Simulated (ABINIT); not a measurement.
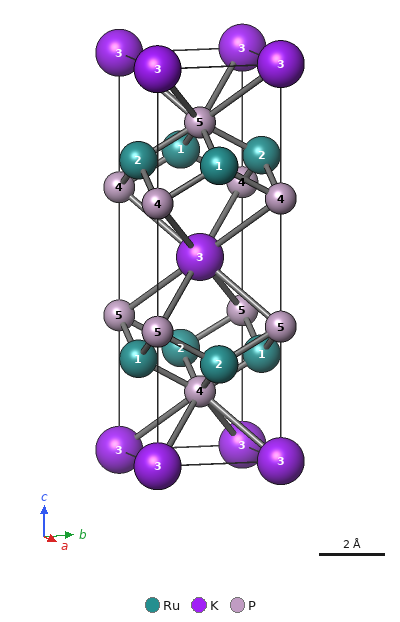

Fig. 1: The input geometry (ball-and-stick view of the cell 2 times as large as that of the calculation, set on its symmetry axes, seen slightly off an axis; atoms are numbered from 1 in the order of the input). An atom can appear more than once, as a periodic image.

# Run report: KRu2P2, positron calculation (part 1 of 2)

System: KRu2P2 (5 atoms in the cell).
Method: Kohn-Sham DFT of a periodic cell, LDA, JTH PAW LDA v2.0, no spin polarisation (ABINIT 10.8.3).

The structure derives from a Materials Project entry.

## The input
```
ndtset 2

pp_dirpath "./"
pseudos "Ru.LDA_PW-JTH.xml, K.LDA_PW-JTH.xml, P.LDA_PW-JTH.xml"

acell 3*1.0 Angstrom
rprim
    -2.0115419200     2.0115419200     6.2467772800
     2.0115419200    -2.0115419200     6.2467772800
     2.0115419200     2.0115419200    -6.2467772800
ntypat 3
znucl 44 19 15
natom 5
typat 1 1 2 3 3
xred
            1/4            3/4            1/2
            3/4            1/4            1/2
            0.0            0.0            0.0
   0.6612779600   0.6612779600            0.0
   0.3387220400   0.3387220400            0.0

ecut 15.0
pawecutdg 30.0

ixc 7

nstep 80

iomode 3
prteig 0
prtebands 0
prtwf 0

kptopt1 1
ngkpt1 6 6 6
nshiftk1 1
shiftk1 0.0 0.0 0.0
nband1 31
occopt1 3
tsmear1 0.05 eV
tolvrs1 1.0e-10
prtden1 1

positron2 1
ixcpositron2 3
getden2 1
kptopt2 0
nkpt2 1
kpt2 0.0 0.0 0.0
nband2 1
occopt2 2
occ2 1.0
posocc2 1.0
toldfe2 1.0e-7
nline2 10
nnsclo2 2
optforces2 0
optstress2 0
prtden2 0
```

Launch command:
```bash
abinit run.abi > log 2>&1
```

## The program's output
```
.Version 10.8.3 of ABINIT
 DATASET    1 : space group I4/m m m (#139); Bravais tI (body-center tetrag.)
================================================================================
 Values of the parameters that define the memory need for DATASET  1.
     intxc =       0    ionmov =       0      iscf =      17    lmnmax =      18
     lnmax =       6     mgfft =      48  mpssoang =       3    mqgrid =    3001
     natom =       5  nloc_mem =       2    nspden =       1   nspinor =       1
    nsppol =       1      nsym =      16    n1xccc =       1    ntypat =       3
    occopt =       3   xclevel =       1
       mpw =        1909          nfft =      110592          nkpt =          30
 PAW method is used; the additional fine FFT grid is defined by:
   mgfftf=        64    nfftf =    262144
================================================================================
================================================================================

 DATASET    2 : space group I4/m m m (#139); Bravais tI (body-center tetrag.)
================================================================================
 Values of the parameters that define the memory need for DATASET  2.
     intxc =       0    ionmov =       0      iscf =      17    lmnmax =      18
     lnmax =       6     mgfft =      48  mpssoang =       3    mqgrid =    3001
     natom =       5  nloc_mem =       2    nspden =       1   nspinor =       1
    nsppol =       1      nsym =      16    n1xccc =       1    ntypat =       3
    occopt =       2   xclevel =       1
       mpw =         965          nfft =      110592          nkpt =           1
 PAW method is used; the additional fine FFT grid is defined by:
   mgfftf=        64    nfftf =    262144
================================================================================
================================================================================

--------------------------------------------------------------------------------
------------- Echo of variables that govern the present computation ------------
--------------------------------------------------------------------------------
 -outvars: echo values of preprocessed input variables --------
            acell      1.8897261259E+00  1.8897261259E+00  1.8897261259E+00 Bohr
              amu      1.01070000E+02  3.90983000E+01  3.09737620E+01
             ecut      1.50000000E+01 Hartree
           getden1          0
           getden2          1
              ixc           7
      ixcpositron1          1
      ixcpositron2          3
           jdtset        1    2
           kptopt1          1
           kptopt2          0
         kptrlatt        6    0    0      0    6    0      0    0    6
          kptrlen1     4.56151598E+01
          kptrlen2     3.00000000E+01
            natom           5
            nband1         31
            nband2          1
           ndtset           2
            ngfft          48      48      48
          ngfftdg          64      64      64
             nkpt1         30
             nkpt2          1
            nline1          4
            nline2         10
           nnsclo1          0
           nnsclo2          2
            nstep          80
             nsym          16
           ntypat           3
           occopt1          3
           occopt2          2
        optforces1          2
        optforces2          0
        optstress1          1
        optstress2          0
        pawecutdg      3.00000000E+01 Hartree
         positron1          0
         positron2          1
           prtden1          1
           prtden2          0
        prtebands           0
           prteig           0
            prtwf           0
            rprim     -2.0115419200E+00  2.0115419200E+00  6.2467772800E+00
                       2.0115419200E+00 -2.0115419200E+00  6.2467772800E+00
                       2.0115419200E+00  2.0115419200E+00 -6.2467772800E+00
           shiftk1     0.00000000E+00  0.00000000E+00  0.00000000E+00
           shiftk2     5.00000000E-01  5.00000000E-01  5.00000000E-01
          spgroup         139
           toldfe1     0.00000000E+00 Hartree
           toldfe2     1.00000000E-07 Hartree
           tolvrs1     1.00000000E-10
           tolvrs2     0.00000000E+00
           tsmear1     1.83746611E-03 Hartree
           tsmear2     1.00000000E-02 Hartree
            typat      1  1  2  3  3
           useylm           1
           xangst      2.0115419200E+00  1.2333888157E-16  3.1233886400E+00
                       5.8379369214E-18  2.0115419200E+00  3.1233886400E+00
                       0.0000000000E+00  0.0000000000E+00  0.0000000000E+00
                      -1.7327448227E-17  4.4947588572E-17  8.2617122726E+00
                       2.6535485550E-17 -1.2387803563E-17  4.2318422874E+00
            xcart      3.8012633196E+00  2.3307670685E-16  5.9023491144E+00
                       1.1032101922E-17  3.8012633196E+00  5.9023491144E+00
                       0.0000000000E+00  0.0000000000E+00  0.0000000000E+00
                      -3.2744131610E-17  8.4938632422E-17  1.5612373526E+01
                       5.0144800308E-17 -2.3409556037E-17  7.9970229312E+00
             xred      2.5000000000E-01  7.5000000000E-01  5.0000000000E-01
                       7.5000000000E-01  2.5000000000E-01  5.0000000000E-01
                       0.0000000000E+00  0.0000000000E+00  0.0000000000E+00
                       6.6127796000E-01  6.6127796000E-01  6.8654150507E-18
                       3.3872204000E-01  3.3872204000E-01  3.5166261876E-18
            znucl       44.00000   19.00000   15.00000

================================================================================

 chkinp: Checking input parameters for consistency, jdtset=   1.

 chkinp: Checking input parameters for consistency, jdtset=   2.

================================================================================
== DATASET  1 ==================================================================

--- !DatasetInfo
iteration_state: {dtset: 1, }
dimensions: {natom: 5, nkpt: 30, mband: 31, nsppol: 1, nspinor: 1, nspden: 1, mpw: 1909, }
cutoff_energies: {ecut:  15.0, pawecutdg:  30.0, }
electrons: {nelect:   5.10000000E+01, charge:   0.00000000E+00, occopt:   3.00000000E+00, tsmear:   1.83746611E-03, }
meta: {optdriver: 0, ionmov: 0, optcell: 0, iscf: 17, paral_kgb: 0, }
...

 Exchange-correlation functional for the present dataset will be:
  LDA: Perdew-Wang 92 LSD fit to Ceperley-Alder data - ixc=7
  J.P.Perdew and Y.Wang, PRB 45, 13244 (1992)

 Real(R)+Recip(G) space primitive vectors, cartesian coordinates (Bohr,Bohr^-1):
 R(1)= -3.8012633  3.8012633 11.8046982  G(1)=  0.0000000  0.1315352  0.0423560
 R(2)=  3.8012633 -3.8012633 11.8046982  G(2)=  0.1315352  0.0000000  0.0423560
 R(3)=  3.8012633  3.8012633-11.8046982  G(3)=  0.1315352  0.1315352  0.0000000
 Unit cell volume ucvol=  6.8229280E+02 bohr^3
 Angles (23,13,12)=  1.45918021E+02  1.45918021E+02  4.89685455E+01 degrees

 Coarse grid specifications (used for wave-functions):

 getcut: wavevector=  0.0000  0.0000  0.0000  ngfft=  48  48  48
         ecut(hartree)=     15.000   => boxcut(ratio)=   2.12272

 Fine grid specifications (used for densities):

 getcut: wavevector=  0.0000  0.0000  0.0000  ngfft=  64  64  64
         ecut(hartree)=     30.000   => boxcut(ratio)=   2.00256

--- Pseudopotential description ------------------------------------------------
- pspini: atom type   1  psp file is ./Ru.LDA_PW-JTH.xml
 Pseudopotential format is: paw10
 basis_size (lnmax)=  6 (lmn_size= 18), orbitals=   0   0   1   1   2   2
 Spheres core radius: rc_sph= 2.21046734
 Shapefunction is SIN type: shapef(r)=[sin(pi*r/rshp)/(pi*r/rshp)]**2
 Radius for shape functions =  2.00219127
 Compensation charge density is not taken into account in XC energy/potential

- pspini: atom type   2  psp file is ./K.LDA_PW-JTH.xml
 Pseudopotential format is: paw10
 basis_size (lnmax)=  5 (lmn_size= 13), orbitals=   0   0   1   1   2
 Spheres core radius: rc_sph= 2.10865939
 Shapefunction is SIN type: shapef(r)=[sin(pi*r/rshp)/(pi*r/rshp)]**2
 Radius for shape functions =  2.00653367
 Compensation charge density is not taken into account in XC energy/potential

- pspini: atom type   3  psp file is ./P.LDA_PW-JTH.xml
 Pseudopotential format is: paw10
 basis_size (lnmax)=  4 (lmn_size=  8), orbitals=   0   0   1   1
 Spheres core radius: rc_sph= 1.60765221
 Shapefunction is SIN type: shapef(r)=[sin(pi*r/rshp)/(pi*r/rshp)]**2
 Radius for shape functions =  1.60765221
 Compensation charge density is not taken into account in XC energy/potential

   3.85336353E+03                                ecore*ucvol(ha*bohr**3)
--------------------------------------------------------------------------------

================================================================================

--- !BeginCycle
iteration_state: {dtset: 1, }
solver: {iscf: 17, nstep: 80, nline: 4, wfoptalg: 10, }
tolerances: {tolvrs: 1.00E-10, }
...

     iter   Etot(hartree)      deltaE(h)  residm     nres2
 ETOT  1  -231.94240924758    -2.319E+02 2.700E+00 5.482E+01
 ETOT  2  -234.06761601634    -2.125E+00 8.084E-02 4.342E+01
 ETOT  3  -233.97135793797     9.626E-02 2.131E-02 7.564E+00
 ETOT  4  -233.97070611826     6.518E-04 1.444E-02 3.641E+00
 ETOT  5  -233.95907856060     1.163E-02 1.551E-02 6.776E-01
 ETOT  6  -233.95780758723     1.271E-03 4.457E-03 1.697E-01
 ETOT  7  -233.95742744178     3.801E-04 3.447E-03 2.841E-02
 ETOT  8  -233.95731692299     1.105E-04 2.840E-03 8.804E-03
 ETOT  9  -233.95729900084     1.792E-05 1.423E-03 1.268E-03
 ETOT 10  -233.95729491214     4.089E-06 1.801E-03 2.391E-05
 ETOT 11  -233.95729540072    -4.886E-07 6.951E-04 1.677E-05
 ETOT 12  -233.95729539690     3.818E-09 1.422E-03 5.197E-06
 ETOT 13  -233.95729539008     6.822E-09 6.399E-04 1.255E-06
 ETOT 14  -233.95729538222     7.860E-09 1.143E-03 2.708E-07
 ETOT 15  -233.95729538105     1.173E-09 5.036E-04 3.631E-09
 ETOT 16  -233.95729538119    -1.383E-10 8.117E-04 1.595E-09
 ETOT 17  -233.95729538119    -4.064E-12 3.379E-04 1.215E-09
 ETOT 18  -233.95729538119     2.700E-12 5.092E-04 3.291E-10
 ETOT 19  -233.95729538119    -8.527E-13 2.216E-04 2.418E-11

 At SCF step   19       nres2   =  2.42E-11 < tolvrs=  1.00E-10 =>converged.

 Cartesian components of stress tensor (hartree/bohr^3)
  sigma(1 1)=  1.61321362E-04  sigma(3 2)=  0.00000000E+00
  sigma(2 2)=  1.61321362E-04  sigma(3 1)=  0.00000000E+00
  sigma(3 3)=  1.22157021E-04  sigma(2 1)=  0.00000000E+00

--- !ResultsGS
iteration_state: {dtset: 1, }
comment   : Summary of ground state results
lattice_vectors:
- [ -3.8012633,   3.8012633,  11.8046982, ]
- [  3.8012633,  -3.8012633,  11.8046982, ]
- [  3.8012633,   3.8012633, -11.8046982, ]
lattice_lengths: [  12.97113,   12.97113,   12.97113, ]
lattice_angles: [145.918, 145.918,  48.969, ] # degrees, (23, 13, 12)
lattice_volume:   6.8229280E+02
convergence: {deltae: -8.527E-13, res2:  2.418E-11, residm:  2.216E-04, diffor: null, }
etotal    :  -2.33957295E+02
entropy   :   0.00000000E+00
fermie    :   2.62924005E-01
cartesian_stress_tensor: # hartree/bohr^3
- [  1.61321362E-04,   0.00000000E+00,   0.00000000E+00, ]
- [  0.00000000E+00,   1.61321362E-04,   0.00000000E+00, ]
- [  0.00000000E+00,   0.00000000E+00,   1.22157021E-04, ]
pressure_GPa:  -4.3622E+00
xred      :
- [  2.5000E-01,   7.5000E-01,   5.0000E-01, Ru]
- [  7.5000E-01,   2.5000E-01,   5.0000E-01, Ru]
- [  0.0000E+00,   0.0000E+00,   0.0000E+00,  K]
- [  6.6128E-01,   6.6128E-01,   6.8654E-18,  P]
- [  3.3872E-01,   3.3872E-01,   3.5166E-18,  P]
cartesian_forces: # hartree/bohr
- [ -1.73472348E-19,  -5.20417043E-19,  -1.73472348E-19, ]
- [ -1.73472348E-19,  -5.20417043E-19,  -1.73472348E-19, ]
- [ -1.73472348E-19,  -5.20417043E-19,  -1.73472348E-19, ]
- [  1.05182833E-18,   7.04883634E-19,   3.51837479E-03, ]
- [ -5.31411286E-19,   8.56367495E-19,  -3.51837479E-03, ]
force_length_stats: {min:   5.75342688E-19, max:   3.51837479E-03, mean:   1.40734992E-03, }
...

 Integrated electronic density in atomic spheres:
 ------------------------------------------------
 Atom  Sphere_radius  Integrated_density
    1        2.21047         13.85794764
    2        2.21047         13.85794764
    3        2.10866          7.15200586
    4        1.60765          1.60597082
    5        1.60765          1.60597082

================================================================================

 ----iterations are completed or convergence reached----

 Mean square residual over all n,k,spin=   89.931E-08; max=  22.160E-05
 reduced coordinates (array xred) for    5 atoms
       0.250000000000      0.750000000000      0.500000000000
       0.750000000000      0.250000000000      0.500000000000
       0.000000000000      0.000000000000      0.000000000000
       0.661277960000      0.661277960000      0.000000000000
       0.338722040000      0.338722040000      0.000000000000
 rms dE/dt=  2.6268E-02; max dE/dt=  4.1533E-02; dE/dt below (all hartree)
    1      -0.000000000000     -0.000000000000      0.000000000000
    2       0.000000000000      0.000000000000     -0.000000000000
    3       0.000000000000      0.000000000000      0.000000000000
    4      -0.041533352654     -0.041533352654      0.041533352654
    5       0.041533352654      0.041533352654     -0.041533352654

 cartesian coordinates (angstrom) at end:
    1      2.01154192000000     0.00000000000000     3.12338864000000
    2      0.00000000000000     2.01154192000000     3.12338864000000
    3      0.00000000000000     0.00000000000000     0.00000000000000
    4     -0.00000000000000     0.00000000000000     8.26171227258550
    5      0.00000000000000    -0.00000000000000     4.23184228741450

 cartesian forces (hartree/bohr) at end:
    1     -0.00000000000000    -0.00000000000000    -0.00000000000000
    2     -0.00000000000000    -0.00000000000000    -0.00000000000000
    3     -0.00000000000000    -0.00000000000000    -0.00000000000000
    4      0.00000000000000     0.00000000000000     0.00351837479017
    5     -0.00000000000000     0.00000000000000    -0.00351837479017
 frms,max,avg= 1.2847288E-03 3.5183748E-03   0.000E+00  0.000E+00  0.000E+00 h/b
```
